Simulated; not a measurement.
**How C (Diamond, Fd-3m) expands on warming**

How much does C (Diamond) expand with temperature?

Experimental results on record:
- volume expansion coefficient 3.5 1e-6/K and bulk modulus 442 GPa near room temperature (given in “High-Throughput Prediction of Finite-Temperature Properties using the Quasi-Harmonic Approximation”, 2016, arXiv:1603.06924)

Method: DFT LDA, scalar-relativistic, plane waves, PAW, in the first sound run; inputs show where later runs differ.

### 1. Starting point

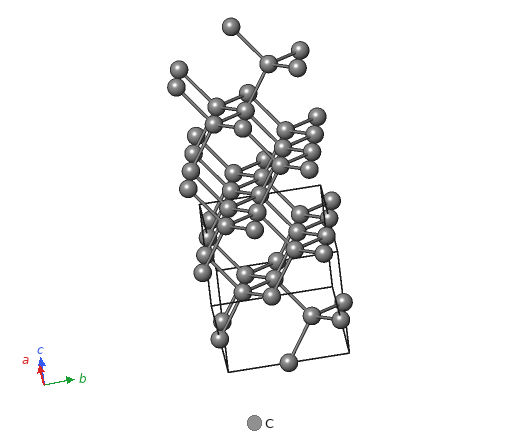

The starting structure, seen from a free direction (carbon grey). 2×1×2 cells are drawn. This picture shows the conventional cell, with its axes. Some periodic images of atoms are drawn too.

Structure file:

```cif
data_structure
_symmetry_space_group_name_H-M 'P 1'
_symmetry_Int_Tables_number 1
_cell_length_a 2.5221
_cell_length_b 2.5221
_cell_length_c 2.5221
_cell_angle_alpha 60.000
_cell_angle_beta 60.000
_cell_angle_gamma 60.000
_cell_volume 11.34
loop_
_atom_site_label
_atom_site_type_symbol
_atom_site_fract_x
_atom_site_fract_y
_atom_site_fract_z
_atom_site_occupancy
C1 C 0.00000 0.00000 0.00000 1
C2 C 0.25000 0.25000 0.25000 1
```

### 2. Probe on a coarse mesh

Before spending time, one coarse run tells the gap and the pressure of the starting cell.

Contents of input.yaml:

```yaml
crystal:
  lattice:
    - [0.0, 1.78337, 1.78337]
    - [1.78337, 0.0, 1.78337]
    - [1.78337, 1.78337, 0.0]
  atoms:
    - { symbol: C, position: [0.0, 0.0, 0.0] }
    - { symbol: C, position: [0.25, 0.25, 0.25] }
kpoints:
  mp_grid: { grid: [8, 8, 8] }
hamiltonian:
  xc: lda
scf:
  occupations: { method: gaussian, width: 0.1 }
  lower_state_search: "off"
output:
  forces: true
  stress: true
  eigenvalues: true
```

The run is started by

```
> dft run input.yaml --threads 8 --pin off --max-ram 16384MiB --backend cpu --events-out ev --progress --plain --runs-dir out
```

Numbers of over 12 decimals in the logs are rounded to 6 here.

Log:

```text
Engine: dft, aarch64-unknown-linux-gnu
Pseudopotentials: kind: paw
Pseudopotential: C, paw, valence charge 4, recommended cutoff 420 eV (normal), C.paw
Functional definition: SPW92
  exchange = slater_x
  correlation = pw_c
Crystal: 2 atoms, lattice volume = 11.344 Å³
Basis set: ecut = 420 eV, 229 PW (Γ)
Bands: 8, of which v1, the nominal top of the filled ones, is band 4 counted from 1 (3 counted from 0)
Symmetry: 48 space group operations
Space group: Fd-3m (ITA 227), of the structure as read, at distance tolerance 2.2e-5 Å
k-points: 29 of 512
Non-local potential: C, projectors of the file, l = 0: 2, l = 1: 2, l = 2: 1
PAW form: soft (Blöchl's): semilocal exchange-correlation on the pseudo side does not see the compensation charge
PAW frozen core: C, regenerated for the run's functional, and the local potential with it (the file was generated under x = pbe(κ = 0.804, μ = 0.219515), c = pbe(β = 0.066725))
PAW one-centre angular grid: C, 110 points (default); XC on 64 Gauss nodes
Initial density: superposition of atomic densities (neutral atoms: chi_scale 0, normalization atom), corrected by the library's trained network
Initial wavefunctions: pseudopotential atomic-orbital guess
Functional: x = slater, c = lda
SCF iter   1: F=—  HF=-485.971071 eV  |F-HF|=—  |Δ(HF+E_count)|=         —  Δρ=7.12e-3  dr2=1.98e-3  ethr=1.77e-3  ⟨swp⟩=4.5  Hψ=1493  notcnv=0
preconditioner: auto → none  [insulator: Δε(μ)=4.100 eV  Ē_g=19.481 eV  σ=0.100 eV  W_gap=1.00  n_scr=0 (ndim 8)  ℏωp=31.2 eV  f_vac=0.000  D(μ)=0.00/eV (n_scr^D=0)  ε∞_Penn≈3.6]
SCF iter   2: F=—  HF=-485.970625 eV  |F-HF|=—  |Δ(HF+E_count)|=   4.46e-4  Δρ=3.35e-3  dr2=4.39e-4  ethr=2.48e-5  ⟨swp⟩=1.0  Hψ=467  notcnv=0
SCF iter   3: F=—  HF=-485.970504 eV  |F-HF|=—  |Δ(HF+E_count)|=   1.21e-4  Δρ=1.03e-4  dr2=1.09e-6  ethr=5.49e-6  ⟨swp⟩=1.0  Hψ=232  notcnv=0
SCF iter   4: F=—  HF=-485.970505 eV  |F-HF|=—  |Δ(HF+E_count)|=   8.84e-7  Δρ=3.02e-5  dr2=6.86e-8  ethr=1.37e-8  ⟨swp⟩=2.3  Hψ=353  notcnv=0
iter 5 did not close the SCF: its close was put off for the readings that it lacked (scf_convergence_deferred on its scf_iter line)
SCF iter   5: F=-485.970505 eV  HF=-485.970505 eV  |F-HF|=9.69e-10  |Δ(HF+E_count)|=   1.59e-8  Δρ=4.13e-6  dr2=1.53e-9  ethr=8.57e-10  ⟨swp⟩=2.3  Hψ=342  notcnv=0
SCF iter   6: F=-485.970505 eV  HF=-485.970505 eV  |F-HF|=2.33e-12  |Δ(HF+E_count)|=  6.95e-10  Δρ=6.17e-7  dr2=1.07e-11  ethr=1.92e-11  ⟨swp⟩=1.3  Hψ=749  notcnv=0
SCF 1 converged in 6 iterations: F = -485.970505 eV  dr2 = 1.07e-11
  greatest PAW one-centre occupation: 0.635 electrons in one spin orbital (limit 2), on the C atom at site 1 (counted from 0), in its partial waves of l = 0
SCF converged after 6 iterations
Free energy (F): -485.970505 eV
Harris-Foulkes:  -485.970505 eV  (|F-HF|=2.33e-12)
Internal energy: -485.970505 eV  (E = F + TS)
E sigma→0 (E₀):  -485.970505 eV
Fermi energy:    15.113865 eV
--- Per-component energies (eV) ---
  E_band       = 33.226490
  E_kinetic    = 184.441083
  E_local      = -124.338860  (includes V_loc(G=0)·N_el)
  E_nonlocal   = 55.372443
  E_hartree    = 26.560485
  E_xc         = -96.666196
  E_vxc        = -120.324698  (∫ρ·V_xc dr)
  E_paw        = -183.503783  (= ΣΔE_a)
  E_vpaw       = -15.044457  (= ΣTr[D̂ρ^β])
  E_aug_tail   = 0.000021  (compensation charges beyond the density's cutoff)
  E_ewald      = -347.961363
  E_core_change = 0.125665  (= ΣΔE_core)
  E_smearing   = -0.000000  (= −TS)
  E_closure    = 0.000000  (closes the sum)
  Σ components = -485.970505   (vs F -485.970505, Δ=0.00e0)
--- Forces (eV/Å), atoms counted from 1 ---
  atom   1  C     -0.00000000     0.00000000    -0.00000000
  atom   2  C      0.00000000    -0.00000000     0.00000000
  max |Σ_I F_I| component: 6.48e-17 eV/Å
--- Stress (GPa, compression-positive) ---
      -13.083433      -0.000000       0.000000
       -0.000000     -13.083433      -0.000000
       -0.000000      -0.000000     -13.083433
  P = ⅓ Tr σ = -13.0834 GPa (-130.834 kbar)
--- Band table (eV; the first three rows and the last of 29) ---
  k-point 0: bands = ["-8.2651", "13.0625", "13.0625", "13.0625", "18.6017", "18.6017", "18.6017", "26.5600"]
  k-point 1: bands = ["-7.8334", "10.6695", "12.4102", "12.4102", "19.4551", "19.4551", "19.9006", "26.8574"]
  k-point 2: bands = ["-6.5509", "6.5226", "11.3165", "11.3165", "20.7859", "20.7859", "21.2435", "27.6114"]
  k-point 28: bands = ["1.2759", "1.2759", "4.6974", "4.6974", "23.5069", "23.5069", "25.3746", "25.3746"]
```

Wall time 0.66 s (8 threads of Arm Neoverse V2, shared host); peak memory 0.22 GiB.

In the SCF lines HF is the Harris–Foulkes energy and dr2 the Hartree energy of the density residual, in eV; the loop may stop once dr2 is under the threshold and the program's other checks hold. Hψ counts applications of the Hamiltonian.

A gap read on the k-mesh alone can miss the band edges.

This step gave:

```yaml
pressure: -13.08 GPa
gap_on_the_k_mesh: 4.104 eV
volume_per_atom: 5.672 Å³/atom
```

The start is under -13 GPa at this level and looks like an insulator or semiconductor on this mesh.

### 3. A loose first relaxation

The start is far from rest, so a relaxation with loose thresholds first brings it near the minimum.

Edit input.yaml of step 2 so:

```diff
@@ -9,3 +9,3 @@
 kpoints:
-  mp_grid: { grid: [8, 8, 8] }
+  mp_grid: { grid: [10, 10, 10] }
 hamiltonian:
@@ -19 +19,6 @@
   eigenvalues: true
+relax:
+  adjacent_minimum: "off"
+  f_tol: 0.05
+  max_steps: 80
+  cell: { stress_tol: 0.5 }
```

Log:

```text
[...]
Crystal: 2 atoms, lattice volume = 11.344 Å³
Basis set: ecut = 420 eV, 229 PW (Γ)
Bands: 8, of which v1, the nominal top of the filled ones, is band 4 counted from 1 (3 counted from 0)
Symmetry: 48 space group operations
[...]
k-points: 47 of 1000
[...]
SCF iter   1: F=—  HF=-485.971802 eV  |F-HF|=—  |Δ(HF+E_count)|=         —  Δρ=7.12e-3  dr2=1.99e-3  ethr=1.77e-3  ⟨swp⟩=4.6  Hψ=2425  notcnv=0
[...]
SCF iter   6: F=-485.971191 eV  HF=-485.971191 eV  |F-HF|=1.93e-12  |Δ(HF+E_count)|=  7.24e-10  Δρ=6.19e-7  dr2=1.01e-11  ethr=2.08e-11  ⟨swp⟩=1.4  Hψ=1207  notcnv=0
SCF 1 converged in 6 iterations: F = -485.971191 eV  dr2 = 1.01e-11
[...]
relax step   1: F+E_penalty+E_count = -485.97119109 eV  Δ(F+E_penalty+E_count) = +0.000e0 eV  max|allowed force component| = 9.252e-18 eV/Å  Δτ_max = 0.0000 Å  P = -13.113 GPa  Ω = 11.344 Å³  (6 SCF iters, dr2 threshold 1.00e-7 eV, accepted)
Crystal: 2 atoms, lattice volume = 11.141 Å³
[...]
iter 1 solved again at ethr=3.05e-5 eV; its pass at ethr=3.10e-3 eV (dr2=2.44e-3 eV) is discarded
[...]
SCF iter   6: F=-485.984456 eV  HF=-485.984456 eV  |F-HF|=5.68e-14  |Δ(HF+E_count)|=  3.01e-12  Δρ=7.32e-8  dr2=2.07e-13  ethr=1.00e-12  ⟨swp⟩=1.0  Hψ=951  notcnv=0
SCF 2 converged in 6 iterations: F = -485.984456 eV  dr2 = 2.07e-13
[...]
relax step   2: F+E_penalty+E_count = -485.98445577 eV  Δ(F+E_penalty+E_count) = -1.326e-2 eV  max|allowed force component| = 9.714e-17 eV/Å  Δτ_max = 0.0000 Å  P = -5.076 GPa  Ω = 11.141 Å³  energy of the carried Pulay correction = +1.679e-3 eV  (6 SCF iters, dr2 threshold 2.00e-7 eV, accepted)
Crystal: 2 atoms, lattice volume = 11.016 Å³
Basis set: ecut = 420 eV, 181 PW (Γ)
[...]
SCF iter   6: F=-485.987416 eV  HF=-485.987416 eV  |F-HF|=0.00e0  |Δ(HF+E_count)|=  8.53e-13  Δρ=2.69e-8  dr2=3.06e-14  ethr=1.00e-12  ⟨swp⟩=1.0  Hψ=951  notcnv=0
SCF 3 converged in 6 iterations: F = -485.987416 eV  dr2 = 3.06e-14
[...]
relax step   3: F+E_penalty+E_count = -485.98741586 eV  Δ(F+E_penalty+E_count) = -2.960e-3 eV  max|allowed force component| = 1.758e-16 eV/Å  Δτ_max = 0.0000 Å  P = +0.188 GPa  Ω = 11.016 Å³  energy of the carried Pulay correction = +2.725e-3 eV  (6 SCF iters, dr2 threshold 2.00e-7 eV, accepted)
[...]
SCF iter   7: F=-485.985268 eV  HF=-485.985268 eV  |F-HF|=5.68e-14  |Δ(HF+E_count)|=  1.14e-13  Δρ=2.42e-10  dr2=5.07e-18  ethr=1.00e-12  ⟨swp⟩=1.0  Hψ=940  notcnv=0
SCF 4 converged in 7 iterations: F = -485.985268 eV  dr2 = 5.07e-18
relax step   4: F+E_penalty+E_count = -485.98526827 eV  Δ(F+E_penalty+E_count) = +2.148e-3 eV  max|allowed force component| = 1.480e-16 eV/Å  Δτ_max = 0.0000 Å  P = -0.132 GPa  Ω = 11.016 Å³  stress off target by 1.32e-1 GPa  SCF on the basis re-selected at this cell (its energy is not comparable with the rows above)  (7 SCF iters)
basis re-selected at this cell: Δ(F+E_penalty+E_count) = +2.148e-3 eV, ΔP = -0.321 GPa vs the last step (what re-selecting the basis moved, of the pressure what is left beyond the Pulay correction that the steps carried, after the strain that the cell walked since its last selection, with what the two solves' SCF thresholds leave and, on support functions, any second-order correction that the steps lacked; it is no m [...]
SCF converged after 7 iterations
Free energy (F): -485.985268 eV
[...]
Internal energy: -485.985268 eV  (E = F + TS)
E sigma→0 (E₀):  -485.985268 eV
Fermi energy:    15.699569 eV
[...]
--- Stress (GPa, compression-positive) ---
       -0.132482      -0.000000      -0.000000
       -0.000000      -0.132482      -0.000000
       -0.000000      -0.000000      -0.132482
  P = ⅓ Tr σ = -0.1325 GPa (-1.325 kbar)
--- Band table (eV; the first three rows and the last of 47) ---
[...]
--- Relaxed structure (3 steps of the walk, 3 accepted, 1 SCFs on fresh bases) ---
  F+E_penalty+E_count = -485.98526827 eV   max|allowed force component| = 1.480e-16 eV/Å   (the final SCF, on the basis selected at the relaxed cell)
  cell:  # Å, volume = 11.0164 Å³
    - [0, 1.766050, 1.766050]
    - [1.766050, 0, 1.766050]
    - [1.766050, 1.766050, 0]
  atoms:
    - { symbol: C, position: [0, 0, 0] }
    - { symbol: C, position: [0.25, 0.25, 0.25] }
```

Elapsed: 0.63 s, on 8 threads; peak memory 0.24 GiB; 2.3 s of CPU time.

The steps of the relaxation:

```csv
step,energy less that of the first step (eV),largest force component (eV/Å),pressure (GPa),volume (Å³)
1,0.0000,0.0000,-13.11,11.34
2,-0.0133,0.0000,-5.08,11.14
3,-0.0162,0.0000,0.19,11.02
4*,-0.0141,0.0000,-0.13,11.02
```

Relaxation steps marked * repeat the geometry before them on a plane-wave basis chosen anew for their cell, so energy and pressure can jump there.

The run keeps the 48 symmetry operations that it works with, so distortions that break them were not tested.

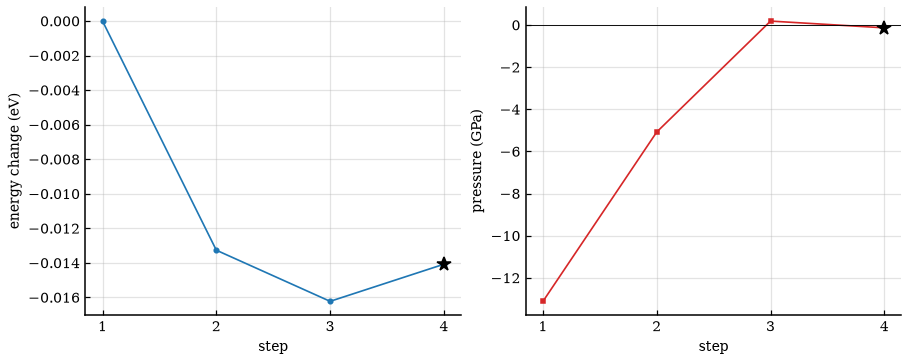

Energy and pressure along the relaxation. Stars mark steps on a basis chosen anew.

```
conventional cell, symmetrised  before  after  change
                         a (Å)   3.567  3.532  -1.0 %
                         b (Å)   3.567  3.532  -1.0 %
                         c (Å)   3.567  3.532  -1.0 %
              volume (Å³/atom)    5.67   5.51  -2.9 %
```

Final coordinates:

```
C
1.0
     0.00000    1.76605    1.76605
     1.76605    0.00000    1.76605
     1.76605    1.76605    0.00000
C
2
Direct
  0.00000 0.00000 0.00000
  0.25000 0.25000 0.25000
```

This step gave:

| Quantity | Value |
| --- | --- |
| pressure | -0.1325 GPa |
| gap on the k-mesh | 4.206 eV |
| volume per atom | 5.508 Å³/atom |

The relaxation ends with a pressure of -0.13 GPa.

### 4. Relaxation

Phonons are second derivatives about a minimum, so cell and atoms are relaxed first, inside the symmetry of the start.

Contents of input.yaml:

```yaml
crystal:
  lattice:
    - [0.0, 1.7660495862, 1.7660495862]
    - [1.7660495862, 0.0, 1.7660495862]
    - [1.7660495862, 1.7660495862, 0.0]
  atoms:
    - { symbol: C, position: [0.0, 0.0, 0.0] }
    - { symbol: C, position: [0.25, 0.25, 0.25] }
kpoints:
  mp_grid: { grid: [12, 12, 12] }
hamiltonian:
  xc: lda
scf:
  occupations: { method: gaussian, width: 0.02 }
  lower_state_search: "off"
output:
  forces: true
  stress: true
  eigenvalues: true
  write_density: true
  write_potential: true
  elf: true
  volumetric_format: npy
relax:
  adjacent_minimum: "off"
  f_tol: 0.005
  max_steps: 80
  cell: { stress_tol: 0.05 }
```

Log:

```text
[...]
Crystal: 2 atoms, lattice volume = 11.016 Å³
Basis set: ecut = 420 eV, 181 PW (Γ)
Bands: 8, of which v1, the nominal top of the filled ones, is band 4 counted from 1 (3 counted from 0)
Symmetry: 48 space group operations
[...]
k-points: 72 of 1728
[...]
SCF iter   1: F=—  HF=-485.985957 eV  |F-HF|=—  |Δ(HF+E_count)|=         —  Δρ=7.50e-3  dr2=2.31e-3  ethr=1.77e-3  ⟨swp⟩=5.3  Hψ=3799  notcnv=0
[...]
SCF iter   6: F=-485.985276 eV  HF=-485.985276 eV  |F-HF|=3.75e-11  |Δ(HF+E_count)|=   5.49e-9  Δρ=1.05e-6  dr2=6.68e-11  ethr=1.57e-10  ⟨swp⟩=4.2  Hψ=2653  notcnv=0
SCF 1 converged in 6 iterations: F = -485.985276 eV  dr2 = 6.68e-11
[...]
relax step   1: F+E_penalty+E_count = -485.98527577 eV  Δ(F+E_penalty+E_count) = +0.000e0 eV  max|allowed force component| = 1.850e-17 eV/Å  Δτ_max = 0.0000 Å  P = -0.148 GPa  Ω = 11.016 Å³  (6 SCF iters, dr2 threshold 1.00e-7 eV, accepted)
Crystal: 2 atoms, lattice volume = 11.014 Å³
[...]
SCF iter   6: F=-485.985294 eV  HF=-485.985294 eV  |F-HF|=1.71e-13  |Δ(HF+E_count)|=    0.00e0  Δρ=2.07e-9  dr2=1.98e-16  ethr=1.00e-12  ⟨swp⟩=2.4  Hψ=1763  notcnv=0
SCF 2 converged in 6 iterations: F = -485.985294 eV  dr2 = 1.98e-16
relax step   2: F+E_penalty+E_count = -485.98529415 eV  Δ(F+E_penalty+E_count) = -1.838e-5 eV  max|allowed force component| = 1.295e-16 eV/Å  Δτ_max = 0.0000 Å  P = -0.057 GPa  Ω = 11.014 Å³  energy of the carried Pulay correction = +1.705e-5 eV  (6 SCF iters, accepted)
Crystal: 2 atoms, lattice volume = 11.013 Å³
[...]
SCF iter   7: F=-485.985305 eV  HF=-485.985305 eV  |F-HF|=2.27e-13  |Δ(HF+E_count)|=  5.68e-14  Δρ=4.67e-10  dr2=9.04e-18  ethr=1.00e-12  ⟨swp⟩=1.9  Hψ=1643  notcnv=0
SCF 3 converged in 7 iterations: F = -485.985305 eV  dr2 = 9.04e-18
relax step   3: F+E_penalty+E_count = -485.98530496 eV  Δ(F+E_penalty+E_count) = -1.081e-5 eV  max|allowed force component| = 2.405e-16 eV/Å  Δτ_max = 0.0000 Å  P = -0.000 GPa  Ω = 11.013 Å³  energy of the carried Pulay correction = +2.764e-5 eV  (7 SCF iters, accepted)
[...]
SCF iter   7: F=-485.985221 eV  HF=-485.985221 eV  |F-HF|=5.68e-14  |Δ(HF+E_count)|=  1.71e-13  Δρ=4.15e-11  dr2=3.94e-20  ethr=1.00e-12  ⟨swp⟩=1.4  Hψ=1470  notcnv=0
SCF 4 converged in 7 iterations: F = -485.985221 eV  dr2 = 3.94e-20
relax step   4: F+E_penalty+E_count = -485.98522063 eV  Δ(F+E_penalty+E_count) = +8.433e-5 eV  max|allowed force component| = 2.776e-16 eV/Å  Δτ_max = 0.0000 Å  P = -0.006 GPa  Ω = 11.013 Å³  stress off target by 6.24e-3 GPa  SCF on the basis re-selected at this cell (its energy is not comparable with the rows above)  (7 SCF iters)
[...]
SCF converged after 7 iterations
Free energy (F): -485.985221 eV
[...]
Internal energy: -485.985221 eV  (E = F + TS)
E sigma→0 (E₀):  -485.985221 eV
Fermi energy:    15.701645 eV
[...]
--- Stress (GPa, compression-positive) ---
       -0.006235      -0.000000      -0.000000
       -0.000000      -0.006235      -0.000000
       -0.000000      -0.000000      -0.006235
  P = ⅓ Tr σ = -0.0062 GPa (-0.062 kbar)
--- Band table (eV; the first three rows and the last of 72) ---
[...]
--- Relaxed structure (3 steps of the walk, 3 accepted, 1 SCFs on fresh bases) ---
[...]
cell:  # Å, volume = 11.0130 Å³
    - [0, 1.765869, 1.765869]
    - [1.765869, 0, 1.765869]
    - [1.765869, 1.765869, 0]
  atoms:
    - { symbol: C, position: [0, 0, 0] }
    - { symbol: C, position: [0.250000, 0.250000, 0.250000] }
```

It took 0.75 s on 8 threads; peak memory 0.25 GiB; 3 s of CPU time.

Little changed from the start: no atom moved by 0.005 Å and no cell edge by 0.1 %.

Numbers from this step:

| Property | Result |
| --- | --- |
| pressure | -0.006235 GPa |
| gap on the k-mesh | 4.197 eV |
| volume per atom | 5.506 Å³/atom |

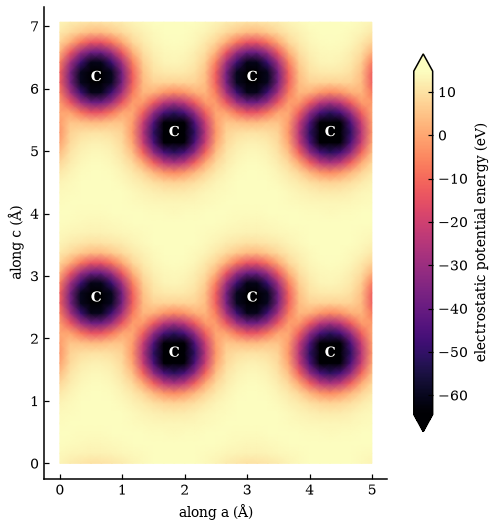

Electrostatic potential energy in the ac plane of a cell with a along [110], b along [-110] and c along [001] of the cube at fractional y = 0.000, with atoms of C within 0.2 Å of it. With pseudopotentials it is smooth inside the atoms' cores, unlike the true potential. The map starts off the cell's origin, so that atoms lie inside it.

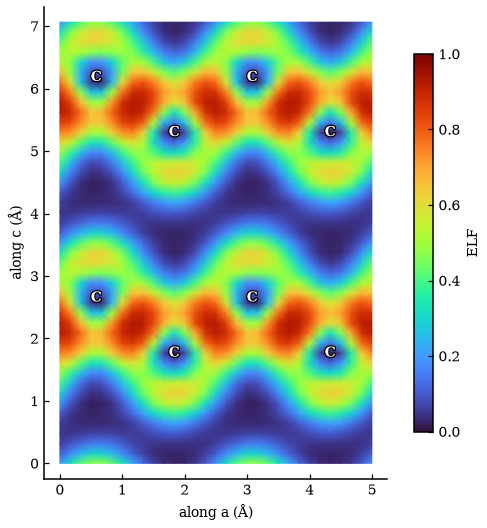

ELF in the ac plane of a cell with a along [110], b along [-110] and c along [001] of the cube at fractional y = 0.000, with atoms of C within 0.2 Å of it. It is the smooth field of the valence electrons, not physical close to the nuclei. The map starts off the cell's origin, so that atoms lie inside it.

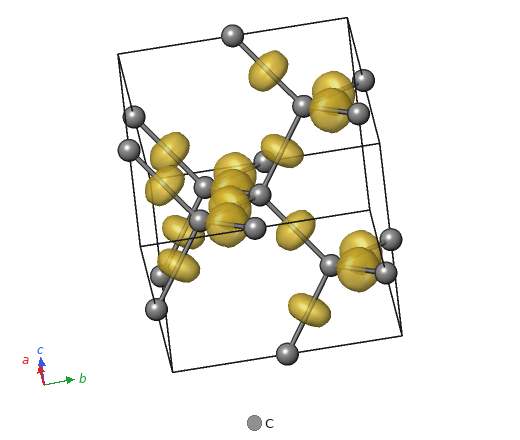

Surface of ELF = 0.84.

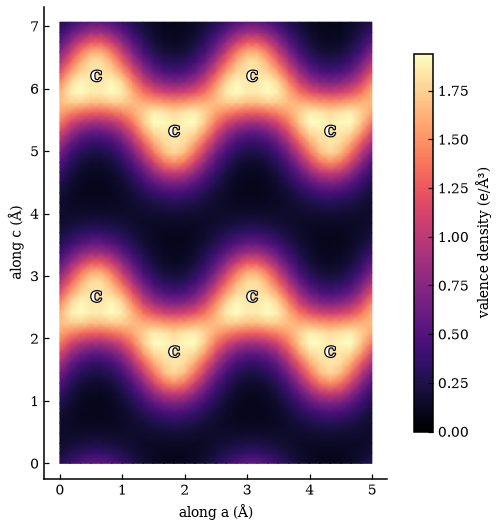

Valence density in the ac plane of a cell with a along [110], b along [-110] and c along [001] of the cube at fractional y = 0.000, with atoms of C within 0.2 Å of it. It is the smooth field of the valence electrons, not physical close to the nuclei. The map starts off the cell's origin, so that atoms lie inside it.

[end of part 1 of 5]

[Logs are printed without paths, hosts, clocks, repeated set-up lines and the standing remarks that a program may print on its own settings, such as how far it seeks lower states.]

[Hosts, paths, dates, database ids (printed as entryN), source tags and the programs' standing remarks are cut or masked in the printed files.]

[A step with changed settings may run another functional than the one named; its input shows which.]
